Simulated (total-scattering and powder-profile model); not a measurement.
# Reading crystallite size from peak widths: Li₂MnGeO₄

Li₂MnGeO₄ in the orthorhombic space group Pmn2₁, with a = 6.519 Å, b = 5.561 Å and c = 5.157 Å (computed by DFT). The lines were simulated for X-rays of 0.7293 Å with everything equal but the crystallites: large ones, ones of 30 nm and 5 nm, and ones with a microstrain of 0.2 %. The left panel shows the shape that the simulation gives one line, without its neighbours; the right one shows the widths of all lines.

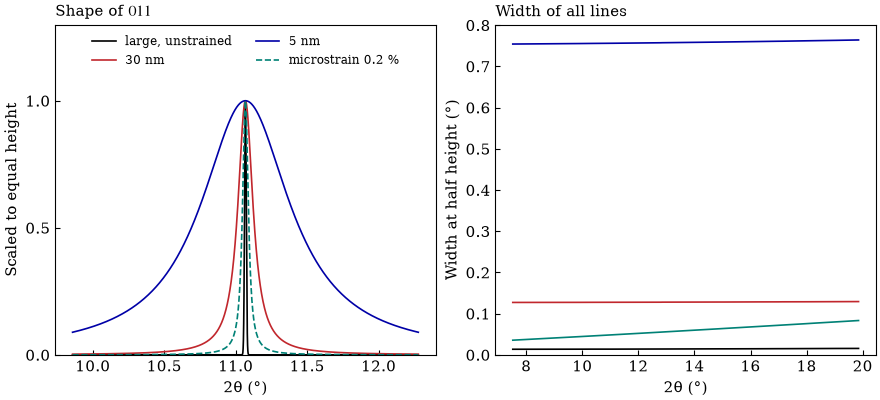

(011) at 11.1° is 0.014° wide for large, unstrained crystallites, which is the instrument's share, and 0.756° for crystallites of 5 nm. Scherrer's formula D = 0.9λ/(β cos θ), with the difference of 0.742° as β, gives 5.1 nm, close to the 5 nm put in. Microstrain, a spread of the lattice constants, broadens lines by 4ε tan θ and so acts most at high angles (0.036° to 0.083° wide over this range at 0.2 %), while the size broadens them by 1/cos θ, nearly evenly at low angles. That difference tells the two apart. The run says nothing on whether this crystal structure is the stable one.
